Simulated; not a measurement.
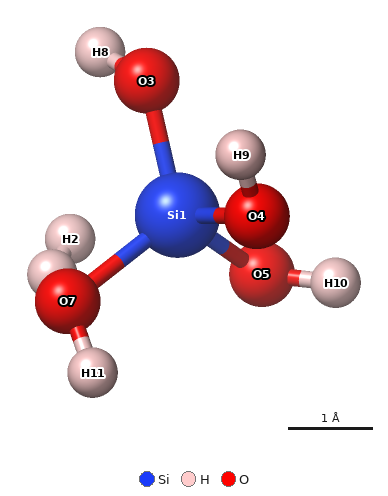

The structure as given in the input (ball-and-stick view, seen at a tilt; atoms are numbered from 1 in the order of the input). Bond lengths as drawn: H–H 0.75 Å, H–O 0.96 to 0.97 Å and O–Si 1.63 to 1.75 Å.

## Geometry relaxation of SiH₆O₄ (part 1 of 2)

System: SiH₆O₄.
Method: RKS PBE0-D4/def2-TZVP.

The geometry is a transition state displaced along its imaginary mode. The reaction was set up to form Si1–O7 and H2–H6 and to break Si1–H2 and H6–O7 (atoms counted from 1 in the order of the input); sticks are drawn by distance alone. Figures and captions count atoms from 1; the log counts them from 0 in places.

Input file
```yaml
crystal:
  periodic: [false, false, false]
  atoms:
    - {symbol: Si, position_ang: [-0.034063, -0.189696, 0.024153]}
    - {symbol: H, position_ang: [1.514303, 0.884429, -0.268835]}
    - {symbol: O, position_ang: [0.695160, -0.705435, 1.408317]}
    - {symbol: O, position_ang: [-1.524365, -0.835014, 0.194041]}
    - {symbol: O, position_ang: [0.404342, -0.819266, -1.431789]}
    - {symbol: H, position_ang: [0.922883, 1.347666, -0.265963]}
    - {symbol: O, position_ang: [-0.448493, 1.512365, -0.011583]}
    - {symbol: H, position_ang: [1.607850, -0.486309, 1.608272]}
    - {symbol: H, position_ang: [-1.766789, -0.971379, 1.120542]}
    - {symbol: H, position_ang: [-0.255560, -1.468791, -1.708952]}
    - {symbol: H, position_ang: [-1.115369, 1.731328, -0.668202]}
basis:
  gaussian: {orbitals: def2-TZVP}
hamiltonian: {xc: pbe0, dispersion: d4}
relax: {f_tol: 0.005, max_steps: 200}
```

Machine: 8 threads of Intel Xeon, 31 GiB of memory available, shared host.

Command:
```bash
dft run in.yaml --threads 8 --pin off --events-out ev --progress --plain --max-ram 19148MiB
```

The program's output
```
Functional definition: PBE0
  name "PBE0"
  cite "Adamo & Barone, J. Chem. Phys. 110, 6158 (1999) doi:10.1063/1.478522"
  cite "Perdew, Burke & Ernzerhof, Phys. Rev. Lett. 77, 3865 (1996) doi:10.1103/PhysRevLett.77.3865"
  parent pbe
  parameter a = 0.25
  parameter kappa = 0.804
  parameter beta = 0.06672455060314922
  exchange = (1 - a)*pbe_x(kappa = kappa, mu = beta*pi^2/3) + a*exact_x
  correlation = pbe_c(beta = beta)
1136 factors; their error is unknown
mean field evaluation 1: about -16145.4466 eV, gradient 9.4e1 eV
mean field evaluation 2: about -16130.1096 eV, gradient 1.3e2 eV
mean field evaluation 4: about -16158.7692 eV, gradient 4.5e0 eV
mean field evaluation 8: about -16158.7976 eV, gradient 4.2e-2 eV
mean field evaluation 16: about -16158.8464 eV, gradient 6.7e-5 eV
mean field -16158.84636588 eV, -593.8266510865 hartree, gradient 6.7e-5 eV, S^2 0.000000; 0 other end points of the search recorded, 0 dependent functions left out
the calculation of the forces begins
reference -16158.84639322 eV, -593.8266520915 hartree; 26, 26 occupied and 171, 171 virtual orbitals, 1136 factors
relax step   1: F+E_penalty+E_count = -16159.01880384 eV  Δ(F+E_penalty+E_count) = +0.000e0 eV  max|allowed force component| = 2.505e0 eV/Å  Δτ_max = 0.0000 Å  (26 SCF iters, accepted)
these checks for a lower state are left out or cut short: starts, cluster_reference, orbital_swaps, neighbouring_geometries, increment
1136 factors; their error is unknown
mean field -16159.39658674 eV, -593.8468713301 hartree, gradient 1.2e-5 eV, S^2 0.000000; 0 other end points of the search recorded, 0 dependent functions left out
[... from here on the field's lines of each further geometry are left out, up to the last ...]
relax step   2: F+E_penalty+E_count = -16159.57058416 eV  Δ(F+E_penalty+E_count) = -5.518e-1 eV  max|allowed force component| = 2.085e0 eV/Å  Δτ_max = 0.1850 Å  (30 SCF iters, accepted)
relax step   3: F+E_penalty+E_count = -16160.08588042 eV  Δ(F+E_penalty+E_count) = -5.153e-1 eV  max|allowed force component| = 1.895e0 eV/Å  Δτ_max = 0.1948 Å  (30 SCF iters, accepted)
relax step   4: F+E_penalty+E_count = -16160.43943585 eV  Δ(F+E_penalty+E_count) = -3.536e-1 eV  max|allowed force component| = 6.137e-1 eV/Å  Δτ_max = 0.1947 Å  (30 SCF iters, accepted)
relax step   5: F+E_penalty+E_count = -16160.60680325 eV  Δ(F+E_penalty+E_count) = -1.674e-1 eV  max|allowed force component| = 4.948e-1 eV/Å  Δτ_max = 0.1946 Å  (30 SCF iters, accepted)
relax step   6: F+E_penalty+E_count = -16160.69812932 eV  Δ(F+E_penalty+E_count) = -9.133e-2 eV  max|allowed force component| = 2.744e-1 eV/Å  Δτ_max = 0.2000 Å  (30 SCF iters, accepted)
relax step   7: F+E_penalty+E_count = -16160.76351303 eV  Δ(F+E_penalty+E_count) = -6.538e-2 eV  max|allowed force component| = 3.030e-1 eV/Å  Δτ_max = 0.2000 Å  (28 SCF iters, accepted)
relax step   8: F+E_penalty+E_count = -16160.79351000 eV  Δ(F+E_penalty+E_count) = -3.000e-2 eV  max|allowed force component| = 2.319e-1 eV/Å  Δτ_max = 0.2000 Å  (30 SCF iters, accepted)
relax step   9: F+E_penalty+E_count = -16160.80633025 eV  Δ(F+E_penalty+E_count) = -1.282e-2 eV  max|allowed force component| = 1.019e-1 eV/Å  Δτ_max = 0.1156 Å  (29 SCF iters, accepted)
relax step  10: F+E_penalty+E_count = -16160.80889882 eV  Δ(F+E_penalty+E_count) = -2.569e-3 eV  max|allowed force component| = 1.109e-1 eV/Å  Δτ_max = 0.0899 Å  (30 SCF iters, accepted)
relax step  11: F+E_penalty+E_count = -16160.77987751 eV  Δ(F+E_penalty+E_count) = +2.902e-2 eV  max|allowed force component| = 9.235e-1 eV/Å  Δτ_max = 0.1963 Å  (29 SCF iters, rejected (line search))
relax step  12: F+E_penalty+E_count = -16160.81086966 eV  Δ(F+E_penalty+E_count) = -1.971e-3 eV  max|allowed force component| = 9.612e-3 eV/Å  Δτ_max = 0.0811 Å  (30 SCF iters, accepted)
relax step  13: F+E_penalty+E_count = -16160.81267742 eV  Δ(F+E_penalty+E_count) = -1.808e-3 eV  max|allowed force component| = 7.698e-2 eV/Å  Δτ_max = 0.0975 Å  (29 SCF iters, accepted)
relax step  14: F+E_penalty+E_count = -16160.81477573 eV  Δ(F+E_penalty+E_count) = -2.098e-3 eV  max|allowed force component| = 1.587e-1 eV/Å  Δτ_max = 0.1464 Å  (30 SCF iters, accepted)
relax step  15: F+E_penalty+E_count = -16160.81638396 eV  Δ(F+E_penalty+E_count) = -1.608e-3 eV  max|allowed force component| = 1.961e-1 eV/Å  Δτ_max = 0.1357 Å  (30 SCF iters, accepted)
relax step  16: F+E_penalty+E_count = -16160.81794292 eV  Δ(F+E_penalty+E_count) = -1.559e-3 eV  max|allowed force component| = 1.291e-1 eV/Å  Δτ_max = 0.0696 Å  (28 SCF iters, accepted)
relax step  17: F+E_penalty+E_count = -16160.81926486 eV  Δ(F+E_penalty+E_count) = -1.322e-3 eV  max|allowed force component| = 1.443e-1 eV/Å  Δτ_max = 0.1037 Å  (29 SCF iters, accepted)
relax step  18: F+E_penalty+E_count = -16160.82003914 eV  Δ(F+E_penalty+E_count) = -7.743e-4 eV  max|allowed force component| = 1.394e-1 eV/Å  Δτ_max = 0.0783 Å  (30 SCF iters, accepted)
relax step  19: F+E_penalty+E_count = -16160.82058056 eV  Δ(F+E_penalty+E_count) = -5.414e-4 eV  max|allowed force component| = 1.217e-1 eV/Å  Δτ_max = 0.0703 Å  (30 SCF iters, accepted)
relax step  20: F+E_penalty+E_count = -16160.82099657 eV  Δ(F+E_penalty+E_count) = -4.160e-4 eV  max|allowed force component| = 8.874e-2 eV/Å  Δτ_max = 0.0475 Å  (31 SCF iters, accepted)
relax step  21: F+E_penalty+E_count = -16160.82138363 eV  Δ(F+E_penalty+E_count) = -3.871e-4 eV  max|allowed force component| = 2.048e-2 eV/Å  Δτ_max = 0.0318 Å  (31 SCF iters, accepted)
relax step  22: F+E_penalty+E_count = -16160.82145487 eV  Δ(F+E_penalty+E_count) = -7.124e-5 eV  max|allowed force component| = 1.055e-2 eV/Å  Δτ_max = 0.0179 Å  (31 SCF iters, accepted)
relax step  23: F+E_penalty+E_count = -16160.82148238 eV  Δ(F+E_penalty+E_count) = -2.751e-5 eV  max|allowed force component| = 5.703e-3 eV/Å  Δτ_max = 0.0106 Å  (32 SCF iters, accepted)
relax step  24: F+E_penalty+E_count = -16160.82148936 eV  Δ(F+E_penalty+E_count) = -6.981e-6 eV  max|allowed force component| = 3.760e-3 eV/Å  Δτ_max = 0.0069 Å  (32 SCF iters, accepted)
relax step  25: F+E_penalty+E_count = -16160.82149805 eV  Δ(F+E_penalty+E_count) = -8.685e-6 eV  max|allowed force component| = 1.994e-3 eV/Å  Δτ_max = 0.0067 Å  (32 SCF iters, accepted)
the calculation of the forces begins
reference -16160.65202746 eV, -593.8930079258 hartree; 26, 26 occupied and 171, 171 virtual orbitals, 1136 factors
relax step  26: F+E_penalty+E_count = -16160.82149960 eV  Δ(F+E_penalty+E_count) = -1.556e-6 eV  max|allowed force component| = 1.752e-3 eV/Å  Δτ_max = 0.0053 Å  (32 SCF iters, accepted)
```

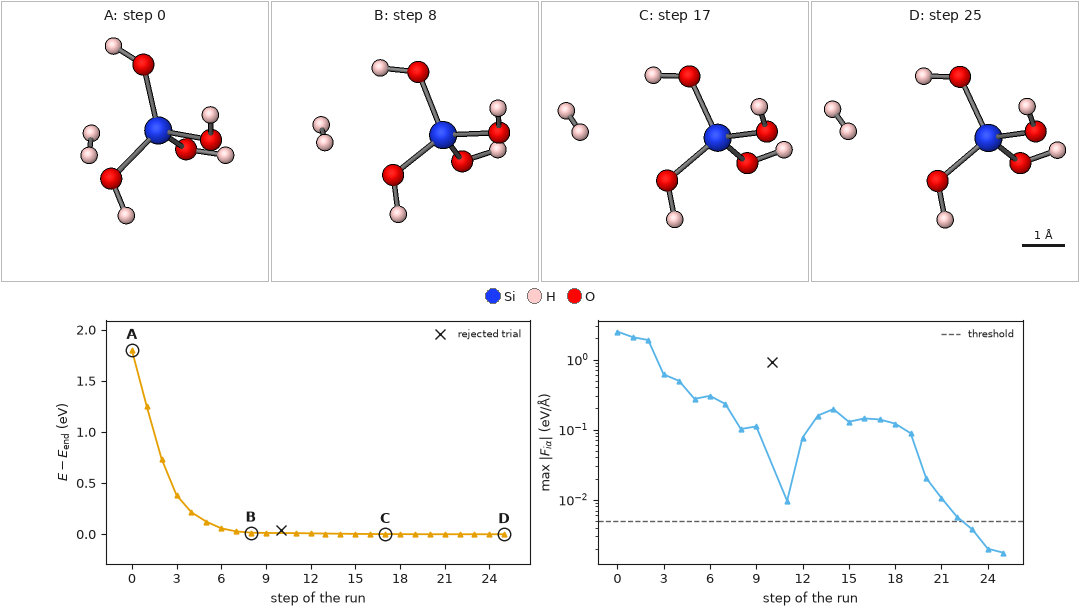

Frames of the relaxation (ball-and-stick view, seen at a tilt) above the curves, on which the letters mark them (the first geometry is step 0 here and step 1 in the log).

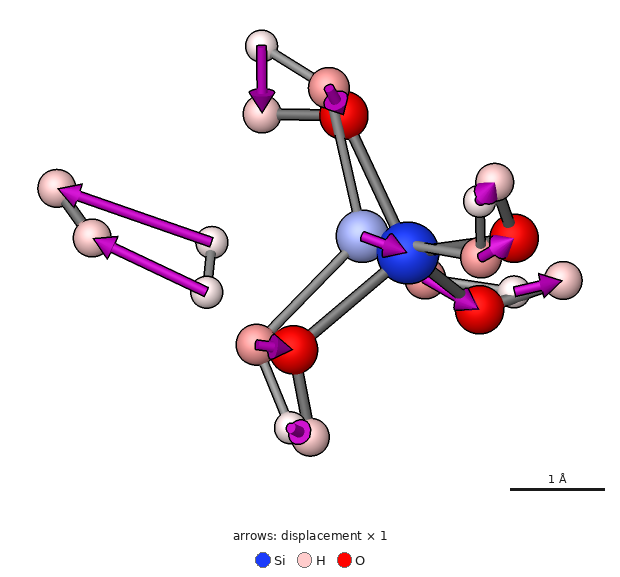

Start (faint) and end (solid) with the displacements as pink arrows, at true length (ball-and-stick view, seen at a tilt). The two geometries are laid on each other by the best rigid fit. The largest move after the best rigid fit is that of H2, 1.75 Å. Largest moves by element: H 1.75 Å, O 0.73 Å, Si 0.55 Å. Among the contacts that change: Si1–O7 1.752 → 1.633 Å, Si1–O3 1.647 → 1.630 Å, O4–H9 0.967 → 0.958 Å. Among the angles that change: O4–Si1–O7 99.8° → 115.8°, O3–Si1–O7 115.2° → 106.2°, Si1–O5–H10 109.2° → 116.7°. After 25 geometry steps the energy has fallen by 1.803 eV. The largest force component goes from 2.5 to 0.0018 eV/Å. The line search rejected the trial step at point 10 (counted from 0) and went back. (Atoms are counted from 1 in the order of the input.)

```
1136 factors; their error is unknown
mean field -16160.65199659 eV, -593.8930067913 hartree, gradient 8.2e-5 eV, S^2 0.000000; 1 other end points of the search recorded, 0 dependent functions left out
the calculation of the forces begins
reference -16160.65202746 eV, -593.8930079258 hartree; 26, 26 occupied and 171, 171 virtual orbitals, 1136 factors
Total energy: -16160.82153047 eV, -593.8992370465 hartree
Atom 0 at    -0.526653    -0.413805    -0.076677 Å, force    -0.000366    -0.001752    -0.000451 eV/Å
Atom 1 at     2.741987     1.784700     0.423733 Å, force     0.000930     0.000040     0.000104 eV/Å
Atom 2 at     0.728679    -0.781019     0.895309 Å, force    -0.000542    -0.000756     0.000532 eV/Å
Atom 3 at    -1.853520    -1.072571     0.605421 Å, force     0.000879     0.000521    -0.000529 eV/Å
Atom 4 at    -0.450863    -1.001651    -1.595878 Å, force     0.000148     0.000747     0.000802 eV/Å
Atom 5 at     2.019591     1.896546     0.263094 Å, force    -0.000685     0.000014    -0.000084 eV/Å
Atom 6 at    -0.534245     1.213318    -0.217496 Å, force     0.000054     0.001040     0.000414 eV/Å
Atom 7 at     1.504285    -0.222458     0.817749 Å, force    -0.000227     0.000604    -0.000434 eV/Å
Atom 8 at    -1.890801    -1.065499     1.562820 Å, force     0.000228    -0.000081     0.000045 eV/Å
Atom 9 at    -0.719153    -1.913276    -1.717878 Å, force    -0.000282    -0.000197     0.000066 eV/Å
Atom 10 at    -1.019409     1.575613    -0.960195 Å, force    -0.000137    -0.000179    -0.000465 eV/Å
Dipole moment:    -0.019510     0.012406    -0.000814 e Å
```

Trajectory as extended XYZ (Å, eV, eV/Å), 26 frames, from step=1 to step=26
```
11
Properties=species:S:1:pos:R:3:forces:R:3 step=1 energy=-16159.01880
Si   -0.0341   -0.1897    0.0242   -0.8642   0.5981   0.1204
H     1.5143    0.8844   -0.2688    2.5054  -1.1387  -0.1132
O     0.6952   -0.7054    1.4083    0.0632   0.3815  -0.4309
O    -1.5244   -0.8350    0.1940   -0.6128  -0.5464   0.6561
O     0.4043   -0.8193   -1.4318   -0.0069   0.2137   0.2149
H     0.9229    1.3477   -0.2660    0.5510   1.0126  -0.2806
O    -0.4485    1.5124   -0.0116   -1.4006  -0.6706   0.1963
H     1.6079   -0.4863    1.6083   -0.1518   0.0533  -0.1412
H    -1.7668   -0.9714    1.1205   -0.0418   0.0158  -0.4624
H    -0.2556   -1.4688   -1.7090    0.2353   0.1441   0.0707
H    -1.1154    1.7313   -0.6682   -0.2767  -0.0635   0.1699
11
Properties=species:S:1:pos:R:3:forces:R:3 step=2 energy=-16159.57058
Si   -0.0926   -0.1829    0.0281   -1.0959   0.6418   0.1995
H     1.6870    0.8194   -0.2814   -0.1180   0.5809  -0.0996
O     0.6811   -0.6548    1.3948    0.0023   0.2087  -0.2704
O    -1.5717   -0.8776    0.2025   -0.1026  -0.2767   0.2005
O     0.3924   -0.7722   -1.4261   -0.1009   0.0842   0.1993
H     1.0318    1.3034   -0.2799    2.0848  -0.2269  -0.2371
O    -0.4757    1.5032   -0.0002   -0.6117  -0.9811   0.0345
H     1.5867   -0.3911    1.5669   -0.1382   0.0334  -0.0973
H    -1.8226   -1.0122    1.1201   -0.0774  -0.0223  -0.1334
H    -0.2249   -1.4540   -1.7153    0.1598   0.0592  -0.0080
H    -1.1916    1.7186   -0.6094   -0.0022  -0.1014   0.2119
11
Properties=species:S:1:pos:R:3:forces:R:3 step=3 energy=-16160.08588
Si   -0.1724   -0.1910    0.0395   -0.9242   0.2994   0.1382
H     1.8573    0.8596   -0.3166   -0.6048   0.9194  -0.0775
O     0.6437   -0.6297    1.3851    0.0955   0.1803  -0.2247
O    -1.6288   -0.9298    0.2165    0.0420  -0.1323  -0.0774
O     0.3610   -0.7472   -1.4078   -0.1086   0.0521   0.1871
H     1.2187    1.3519   -0.3056    1.8953  -0.6198  -0.1297
O    -0.4953    1.4582    0.0097   -0.3104  -0.6495   0.0332
H     1.5468   -0.3427    1.5280   -0.1210   0.0300  -0.0632
H    -1.8833   -1.0552    1.1294   -0.1466  -0.0702   0.1166
H    -0.2113   -1.4575   -1.7161    0.1502   0.0172  -0.0279
H    -1.2364    1.6833   -0.5620    0.0327  -0.0267   0.1252
11
Properties=species:S:1:pos:R:3:forces:R:3 step=4 energy=-16160.43944
Si   -0.2592   -0.1982    0.0515   -0.0918  -0.3907   0.1585
H     1.9986    0.9070   -0.3448    0.1609   0.2173  -0.0793
O     0.6158   -0.6062    1.3684    0.0095   0.1026  -0.1400
O    -1.6799   -0.9805    0.2301   -0.1865  -0.1986   0.0923
O     0.3274   -0.7178   -1.3860   -0.2326  -0.0943   0.0362
H     1.4107    1.3796   -0.3220    0.6137   0.0426  -0.0488
O    -0.5356    1.4121    0.0270   -0.2212   0.1941   0.0490
H     1.5170   -0.3026    1.4831   -0.1303   0.0439  -0.0829
H    -1.9372   -1.0930    1.1464   -0.1381  -0.0798   0.0068
H    -0.1877   -1.4623   -1.7157    0.2061   0.0714  -0.0082
H    -1.2700    1.6618   -0.5379    0.0104   0.0916   0.0163
11
Properties=species:S:1:pos:R:3:forces:R:3 step=5 energy=-16160.60680
Si   -0.3231   -0.2271    0.0654   -0.1262   0.1254  -0.0738
H     2.1357    0.9748   -0.3846    0.4948  -0.1962  -0.0862
O     0.5881   -0.6112    1.3576   -0.0599   0.0202  -0.0086
O    -1.7337   -1.0370    0.2498    0.0545  -0.0016   0.0696
O     0.2914   -0.7237   -1.3709   -0.2445   0.0756   0.1597
H     1.5862    1.4626   -0.3351   -0.0914   0.3408   0.0244
O    -0.5724    1.4016    0.0452   -0.0426  -0.3828   0.0596
H     1.4836   -0.2896    1.4508   -0.0357   0.0845  -0.0769
H    -1.9966   -1.1411    1.1662   -0.1166  -0.0673  -0.0109
H    -0.1730   -1.4911   -1.7128    0.1124  -0.0462  -0.0519
H    -1.2864    1.6817   -0.5315    0.0553   0.0476  -0.0048
11
Properties=species:S:1:pos:R:3:forces:R:3 step=6 energy=-16160.69813
Si   -0.3857   -0.2408    0.0774    0.0090  -0.0189  -0.0760
H     2.2879    1.0341   -0.5001    0.0112   0.0803   0.0381
O     0.5647   -0.5976    1.3461   -0.0890  -0.0867   0.1102
O    -1.7739   -1.0881    0.2701    0.1107   0.0802   0.0911
O     0.2359   -0.6995   -1.3641   -0.2744  -0.0684  -0.0183
H     1.7156    1.4470   -0.2459    0.2096   0.0444  -0.0704
O    -0.6124    1.3816    0.0694   -0.1541  -0.1571   0.0155
H     1.4421   -0.2257    1.4179   -0.0005   0.0856  -0.0748
H    -2.0445   -1.2020    1.1836   -0.0702  -0.0398  -0.0478
H    -0.1506   -1.5085   -1.7102    0.1287   0.0524   0.0157
H    -1.2791    1.6996   -0.5443    0.1189   0.0281   0.0167
11
Properties=species:S:1:pos:R:3:forces:R:3 step=7 energy=-16160.76351
Si   -0.4405   -0.2739    0.0876   -0.0536   0.0691  -0.1094
H     2.4447    1.1535   -0.4660   -0.0544   0.0775   0.0339
O     0.5483   -0.6291    1.3268   -0.0672  -0.1115   0.0973
O    -1.8114   -1.1325    0.3050   -0.0435  -0.0347   0.2445
O     0.1292   -0.7067   -1.3786   -0.0765   0.0486  -0.0884
H     1.8340    1.5428   -0.2678    0.1464  -0.0238  -0.0409
O    -0.6592    1.3477    0.1037   -0.2220   0.0651  -0.2966
H     1.4057   -0.2101    1.3761    0.0372   0.0956  -0.0365
H    -2.0825   -1.2588    1.2186   -0.0094   0.0043  -0.1507
H    -0.1653   -1.5592   -1.7047    0.0489   0.0234   0.0438
H    -1.2031    1.7263   -0.6006    0.2939  -0.2137   0.3030
```

Timing: the PBE0-D4/def2-TZVP run behind this (11 atoms in its input) took 30 s of wall time on 8 threads of Intel Xeon Platinum 8488C. The machine was shared, so the time is rough. The program was a development build.
